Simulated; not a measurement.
**BaLiF3 (Pm-3m):H_i (bond centre, by F), thermodynamic levels from a 80-atom cell**

Aim: at which Fermi levels does H_i (bond centre, by F) in BaLiF3 (Pm-3m) change its charge? The model is a cell of 80 host atoms with 1 H put in.

Program: an electronic-structure code. Level of theory: place-levels on PBEsol runs: charge-transition levels and formation energies with image-charge correction and potential alignment at the atomic sites. Results are calculated unless marked as measured.

## (1) Starting point

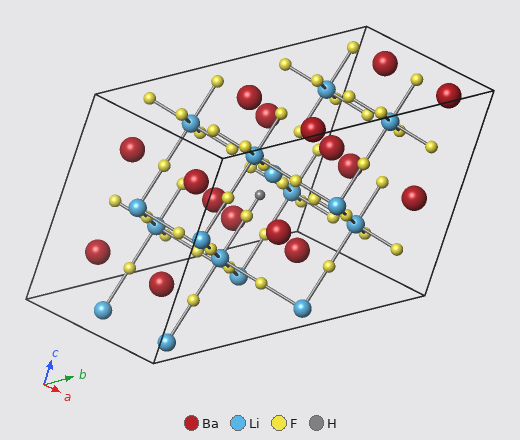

Start, viewed slightly off an axis; barium red, lithium blue, fluorine yellow, hydrogen grey.

The cell holds 81 atoms: 16 Ba, 16 Li, 48 F and 1 H. Its edges and angles: a = 11.197 Å, b = 11.197 Å, c = 11.197 Å, α = 60.0°, β = 60.0°, γ = 60.0°. It derives from BaLiF3 (space group Pm-3m). Nearest the centre at fractional (0.438, 0.312, 0.812): H81 at 0.00 Å, F55 at 0.99 Å, Li14 at 0.99 Å, F49 at 2.21 Å, F77 at 2.21 Å, F40 at 2.21 Å, F8 at 2.21 Å, F26 at 2.97 Å.

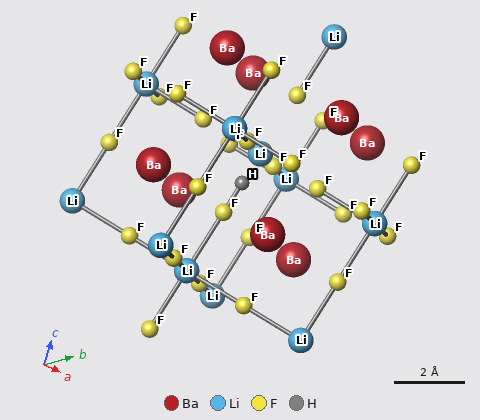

The atoms within 5 Å of the centre.

Coordinates:

```xyz
81
Lattice="0.0000 7.9172 7.9172 7.9172 0.0000 7.9172 7.9172 7.9172 0.0000" Properties=species:S:1:pos:R:3 pbc="T T T"
Ba    0.0000    0.0000    0.0000
Ba    3.9586    3.9586    3.9586
Li    1.9793    1.9793    1.9793
Li    5.9379    5.9379    5.9379
F     3.9586    1.9793    1.9793
F     0.0000    1.9793    1.9793
F     1.9793    1.9793    0.0000
F     1.9793    1.9793    3.9586
F     1.9793    0.0000    1.9793
F     1.9793    3.9586    1.9793
Ba    3.9586    3.9586    0.0000
Ba    7.9172    7.9172    3.9586
Li    5.9379    5.9379    1.9793
Li    9.8965    9.8965    5.9379
F     7.9172    5.9379    1.9793
F     3.9586    5.9379    1.9793
F     5.9379    5.9379    0.0000
F     5.9379    5.9379    3.9586
F     5.9379    3.9586    1.9793
F     5.9379    7.9172    1.9793
Ba    3.9586    0.0000    3.9586
Ba    7.9172    3.9586    7.9172
Li    5.9379    1.9793    5.9379
Li    9.8965    5.9379    9.8965
F     7.9172    1.9793    5.9379
F     3.9586    1.9793    5.9379
F     5.9379    1.9793    3.9586
F     5.9379    1.9793    7.9172
F     5.9379    0.0000    5.9379
F     5.9379    3.9586    5.9379
Ba    7.9172    3.9586    3.9586
Ba   11.8758    7.9172    7.9172
Li    9.8965    5.9379    5.9379
Li   13.8551    9.8965    9.8965
F    11.8758    5.9379    5.9379
F     7.9172    5.9379    5.9379
F     9.8965    5.9379    3.9586
F     9.8965    5.9379    7.9172
F     9.8965    3.9586    5.9379
F     9.8965    7.9172    5.9379
Ba    0.0000    3.9586    3.9586
Ba    3.9586    7.9172    7.9172
Li    1.9793    5.9379    5.9379
Li    5.9379    9.8965    9.8965
F     3.9586    5.9379    5.9379
F     0.0000    5.9379    5.9379
F     1.9793    5.9379    3.9586
F     1.9793    5.9379    7.9172
F     1.9793    3.9586    5.9379
F     1.9793    7.9172    5.9379
Ba    3.9586    7.9172    3.9586
Ba    7.9172   11.8758    7.9172
Li    5.9379    9.8965    5.9379
Li    9.8965   13.8551    9.8965
F     7.9172    9.8965    5.9379
F     3.9586    9.8965    5.9379
F     5.9379    9.8965    3.9586
F     5.9379    9.8965    7.9172
F     5.9379    7.9172    5.9379
F     5.9379   11.8758    5.9379
Ba    3.9586    3.9586    7.9172
Ba    7.9172    7.9172   11.8758
Li    5.9379    5.9379    9.8965
Li    9.8965    9.8965   13.8551
F     7.9172    5.9379    9.8965
F     3.9586    5.9379    9.8965
F     5.9379    5.9379    7.9172
F     5.9379    5.9379   11.8758
F     5.9379    3.9586    9.8965
F     5.9379    7.9172    9.8965
Ba    7.9172    7.9172    7.9172
Ba   11.8758   11.8758   11.8758
Li    9.8965    9.8965    9.8965
Li   13.8551   13.8551   13.8551
F    11.8758    9.8965    9.8965
F     7.9172    9.8965    9.8965
F     9.8965    9.8965    7.9172
F     9.8965    9.8965   11.8758
F     9.8965    7.9172    9.8965
F     9.8965   11.8758    9.8965
H     8.9069    9.8965    5.9379
```

Screening for the image-charge correction: ε∞ = 2.69, ε0 = 15.66, from a response run on this crystal (DFPT, PBEsol) at that run's own cell.

The cell's shortest repeat is 11.2 Å.

## (2) Charge states

A transition level is the Fermi level at which two charge states cost the same, so each charge needs its own total energy, at its own relaxed structure.

Each atom starts 0.05 Å or so off its site in a random direction: a symmetric start keeps its symmetry, and would miss off-centre moves and Jahn–Teller distortions. Forces are taken at one point at (¼, ¼, ¼). The cell holds 1 electron more than the neutral one, with a uniform background that keeps it neutral on the whole.

The sampling was tested on the host first: at the k-points planned (1x1x1 shifted 0.25 0.25 0.25) its energy lies 0.005 eV an atom from the dense-mesh value, under the bound of 0.02 eV set for this test; that bounds the host's error, not the defect's.

One of the inputs; charge, spin and start change from state to state.

Input file qm1.relax/input.yaml:

```yaml
crystal:
  lattice:
    - [0.0, 3.95861044, 3.95861044]
    - [3.95861044, 0.0, 3.95861044]
    - [3.95861044, 3.95861044, 0.0]
  atoms:
    - { symbol: Ba, position: [0.0, 0.0, 0.0] }
    - { symbol: Ba, position: [0.5, 0.5, 0.5] }
    - { symbol: Li, position: [0.25, 0.25, 0.25] }
    - { symbol: Li, position: [0.75, 0.75, 0.75] }
    - { symbol: F, position: [0.0, 0.5, 0.5] }
    - { symbol: F, position: [0.5, 0.0, 0.0] }
    - { symbol: F, position: [0.0, 0.0, 0.5] }
    - { symbol: F, position: [0.5, 0.5, 0.0] }
    - { symbol: F, position: [0.0, 0.5, 0.0] }
    - { symbol: F, position: [0.5, 0.0, 0.5] }
  supercell: [2, 2, 2]
  defects: [{ interstitial: { symbol: H, position: [0.4375, 0.3125, 0.8125] } }]
total_charge: -1
basis:
  ecutwfc: 420
  xc_grid: 2
hamiltonian:
  xc: pbesol
kpoints:
  mp_grid: { grid: [1, 1, 1], shift: [0.25, 0.25, 0.25] }
scf:
  occupations: { method: fixed }
  max_iter: 80
output:
  forces: true
  charged_corrections: { epsilon: 2.69, static_epsilon: 15.66 }
relax:
  f_tol: 0.02
  max_steps: 80
  random_displacement: { amplitude: 0.05, seed: 8340 }
checkpoint:
  write: "../qm1.relax.run"
  compress: false
  write_wavefunctions: true
  write_every: 100000
```

Started as:

```sh
$ dft run input.yaml --threads 4 --pin off --max-ram 7536MiB --backend cpu --events-out ev --progress --plain --runs-dir out
```

Defect states can disperse in a cell of this size, so the energy is taken again at a 2×2×2 shifted mesh, on the relaxed structure.

The run of this state that the levels use, under PBEsol:

Input file qm1.point/input.yaml:

```yaml
crystal:
  checkpoint: "../qm1.relax.run"
  host: checkpoint
total_charge: -1
basis:
  ecutwfc: 420
  xc_grid: 2
hamiltonian:
  xc: pbesol
kpoints:
  mp_grid: { grid: [2, 2, 2], shift: [0.5, 0.5, 0.5] }
scf:
  occupations: { method: fermi_dirac, width: 0.01 }
  max_iter: 80
output:
  forces: true
  eigenvalues: true
  charged_corrections:
    epsilon: 2.69
    static_epsilon: 15.66
    defect_position: [0.4375, 0.3125, 0.8125]
  eigenstates: { localisation: true }
  populations: true
  band_densities: [{ bands: [v1, v1] }, { bands: [c1, c1] }]
  write_density: true
  write_potential: true
  volumetric_format: npy
checkpoint:
  read: "../qm1.relax.run"
  write: "../qm1.point.run"
  compress: false
  write_wavefunctions: false
  write_every: 100000
```

Relaxations under PBEsol at one point at (¼, ¼, ¼); times on 4 threads of Arm Neoverse V2, shared host:

| charge | moment (μB) | occupations | outcome | steps | largest displacement against the far atoms (Å) | time |
| --- | --- | --- | --- | --- | --- | --- |
| −1 | 0 | fixed | converged | 13 | 1.63 | 3.4 min |
| 0 | 1 | fixed | converged | 20 | 1.50 | 10 min |
| +1 | 0 | fixed | converged | 12 | 1.02 | 2.6 min |

Single points under PBEsol at a 2×2×2 shifted mesh; times on 4 threads of Arm Neoverse V2, shared host:

| charge | moment (μB) | occupations | outcome | time |
| --- | --- | --- | --- | --- |
| −1 | 0 | fermi-dirac | converged | 1.9 min |
| 0 | 1 | fermi-dirac | converged | 4.4 min |
| +1 | 0 | fermi-dirac | converged | 2 min |

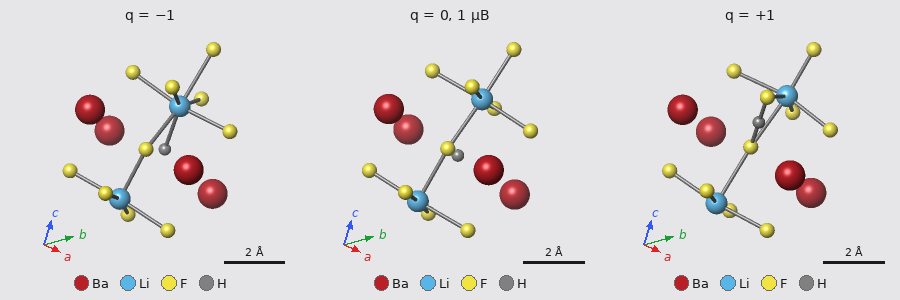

The structures near the centre after relaxation with PBEsol, by charge.

Distances (Å) from H81 to the nearest atoms after relaxation with PBEsol:

| charge | moment (μB) | 1. | 2. | 3. | 4. | 5. | 6. |
| --- | --- | --- | --- | --- | --- | --- | --- |
| −1 | 0 | Li 1.97 | F 2.16 | F 2.19 | Ba 2.20 | Ba 2.20 | F 2.54 |
| 0 | 1 | F 1.57 | F 2.16 | F 2.25 | Li 2.29 | Ba 2.31 | Ba 2.31 |
| +1 | 0 | F 1.14 | F 1.14 | Li 1.83 | F 2.46 | F 2.46 | Ba 2.62 |

## (3) place-levels, PBEsol

A charged cell interacts with its images and the background, and its potential has another zero than the host's. place-levels removes the first by a point-charge model, screened by the static dielectric constant since the ions have relaxed around the charge, and the second by comparing potentials at atoms far from the defect.

The host is a run of the defect-free crystal in the same cutoffs, grids and k-points, so that basis and sampling errors cancel in part in the differences. Its band edges come from a run of the primitive cell that searches the zone for them. Chemical potentials are energies per atom of H (H2 molecule), run with the same functional and cutoff.

Input file levels.point.yaml:

```yaml
host:
  run: host.point.run
  levels_from: { run: edges.point.run }
states: [qm1.point.run, q0_M1.point.run, qp1.point.run]
geometry_from:
  qm1.point.run: qm1.relax.run
  q0_M1.point.run: q0_M1.relax.run
  qp1.point.run: qp1.relax.run
chemical_potentials:
  H:
    energy: -15.609288
    dataset: "<sha256 of the dataset>"
epsilon: 2.69
static_epsilon: 15.66
vertical:
  - { from: qm1.point.run, to: qm1.point_neutral.run }
  - { from: qp1.point.run, to: qp1.point_neutral.run }
```

Started as:

```sh
$ dft place-levels levels.point.yaml -- --threads 4 --pin off --max-ram 7536MiB
```

Numbers of over 12 decimals in the logs are rounded to 6 here.

Output:

```text
[... repeated set-up lines and file paths are left out, and long positions are rounded to six places ...]
(+1/0) 5.749 eV above the valence edge, 0.868 eV under the conduction edge; not on the lower envelope
(0/-1) 4.285 eV above the valence edge, 2.331 eV under the conduction edge; not on the lower envelope
(+1/-1) 5.017 eV above the valence edge, 1.600 eV under the conduction edge: charges between them are lowest nowhere
formation energy of charge +1: -2.495 eV with the Fermi level at the valence edge
formation energy of charge 0: +3.254 eV with the Fermi level at the valence edge
formation energy of charge -1: +7.539 eV with the Fermi level at the valence edge
vertical -1 to 0: no energy, since no alignment is typed
  the change from vertical[0].from (qm1.point.run) to vertical[0].to (qm1.point_neutral.run): by its potential at epsilon 2.69 it stands at 0.381 0.369 0.685, with an rms radius of about 1.5 Å (0.9 0.9 0.8 Å across the planes of the cell's vectors); [...]
vertical +1 to 0: no energy, since no alignment is typed
  the change from vertical[1].from (qp1.point.run) to vertical[1].to (qp1.point_neutral.run): by its potential at epsilon 2.69 it is spread over the cell along a vector, with an rms radius of about 7.5 Å (4.4 4.4 4.1 Å across the planes of the cell's [...]
  edges by pbesol of host.levels_from (edges.point.run), its mesh sampled to repeats of 27.71 Å (the valence edge +0.014 eV and the conduction edge -0.190 eV from those of the host's own run), gap 6.617 eV; the host is sampled to repeats of 22.39 Å
  the defect's cells are sampled to repeats of 22.39 Å, like sampling
  charge +1: -135641.8448 eV with its correction of +0.127 eV, at epsilon 15.66, aligned at sites: -0.0060 eV, mean over 22 atomic sites at or beyond 5.60 Å from the defect at [0.4375, 0.3125, 0.8125], with +0.000000 for the charge's moments and without [...]
  charge 0: +0.000 eV for its dipole among its images, +0.000 omitted
  charge -1: -135621.7143 eV with its correction of +0.180 eV, at epsilon 15.66, aligned at sites: -0.0470 eV, mean over 22 atomic sites at or beyond 5.60 Å from the defect at [0.4375, 0.3125, 0.8125], with -0.000103 for the charge's moments and without [...]
  of states[2] (qp1.point.run): it parts from the run at its places by a charge that spreads by about 4.4 Å along one vector (1.6 Å or more is wide), by its potential at epsilon 2.69, taken for that of held ions (one typed too small widens it), where the cell [...]
  of states[1] (q0_M1.point.run): its displacements don't fall off away from the defect: farther atoms stand 0.027 Å off the host's places. [...]
  of states[0] (qm1.point.run): the far atoms show a dipole or second moment of the defect's charge, for which the correction takes or leaves out 0.118 eV: further moments aren't read, and the relaxed atoms' own pattern can pass for one, so compare a larger [...]
  of vertical[0].from (qm1.point.run): its displacements don't fall off away from the defect: farther atoms stand 0.02 Å off the host's places. [...]
  of vertical[0].to (qm1.point_neutral.run): its displacements don't fall off away from the defect: farther atoms stand 0.02 Å off the host's places. [...]
  of vertical[1].from (qp1.point.run): its displacements don't fall off away from the defect: farther atoms stand 0.043 Å off the host's places. [...]
  vertical[1].to (qp1.point_neutral.run): levels filled in part (TS 0.002 eV): its energy is of no whole electron's
  of vertical[1].to (qp1.point_neutral.run): its displacements don't fall off away from the defect: farther atoms stand 0.043 Å off the host's places. [...]
```

It took 0.35 s on 4 threads of Arm Neoverse V2, shared host.

Under PBEsol the gap is 6.62 eV, (+1/0) 5.75, (0/−1) 4.29 eV; the steps are inverted, so the lowest state changes at (+1/−1) 5.02 eV.

Levels between the charges placed, in eV above the valence top:

|  | gap (eV) | (+1/0) | (0/−1) |
| --- | --- | --- | --- |
| PBEsol | 6.62 | 5.75 | 4.29 |

Corrections by state:

| charge | moment (μB) | image terms and alignment (eV) | band filling (eV) | ε used | over the lowest of its charge, as the program ranks them, band filling apart (eV) |
| --- | --- | --- | --- | --- | --- |
| +1 | 0.0 | 0.127 | - | 15.66 | 0.000 |
| 0 | 1.0 | 0.000 | - | - | 0.000 |
| −1 | 0.0 | 0.180 | - | 15.66 | 0.000 |

The charged structures listed were also run neutral, and place-levels reads from each pair, by the potential or the spins, how wide the charge is by which they differ; that can be the carrier of either run.

| charge | rms radius (Å) | spread where it is widest against the cell (Å) | wide from (Å) | reading |
| --- | --- | --- | --- | --- |
| +1 | 7.5 | 4.42 | 1.58 | wide |
| −1 | 1.5 | 0.92 | 1.58 | narrow |

The neutral runs of these pairs need not share the spin of the lowest neutral state, and very wide values only mean spread over the cell.

From the program's caveats on the states, each cut to its opening words:

- charge +1: it parts from the run at its places by a charge that spreads by about 4.4 Å along one vector (1.6 Å or more is wide), by its potential at epsilon 2.69, taken [...]
- charge +1: its displacements don't fall off away from the defect: farther atoms stand 0.043 Å off the host's places
- charge 0 (1 μB): its displacements don't fall off away from the defect: farther atoms stand 0.027 Å off the host's places
- charge −1: the far atoms show a dipole or second moment of the defect's charge, for which the correction takes or leaves out 0.118 eV: further moments aren't read, and [...]
- charge −1: its displacements don't fall off away from the defect: farther atoms stand 0.02 Å off the host's places

Chemical potentials of the elements' reference phases, run alike. Formation energies (elemental references), with the Fermi level at the valence top and at the conduction bottom (gap 6.62 eV):

| charge | at valence top (eV) | at conduction bottom (eV) | correction included (eV) |
| --- | --- | --- | --- |
| +1 | -2.49 | 4.12 | 0.13 |
| 0 | 3.25 | 3.25 | 0.00 |
| −1 | 7.54 | 0.92 | 0.18 |

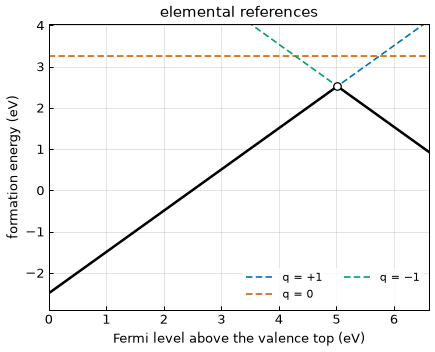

Formation energy against Fermi level; the thick line follows the lowest charge state and circles mark the transition levels.

(Continued in part 2 of 2.)

[Logs are printed without paths, hosts, clocks, repeated set-up lines and the standing remarks that a program may print on its own settings, such as how far it seeks lower states.]

[Hosts, paths, dates, database ids (printed as entryN), source tags and the programs' standing remarks are cut or masked in the printed files.]

[Where a table of states has a column of steps, it counts the stored structures, which are thinned; the runs took as many ionic steps or more.]

[A defect's name tells the site on which it was built; relaxed atoms can leave that site.]

[For some hosts the program warned that the k-mesh of the response run may be too coarse for force constants and the static dielectric constant; such warnings are not shown here.]
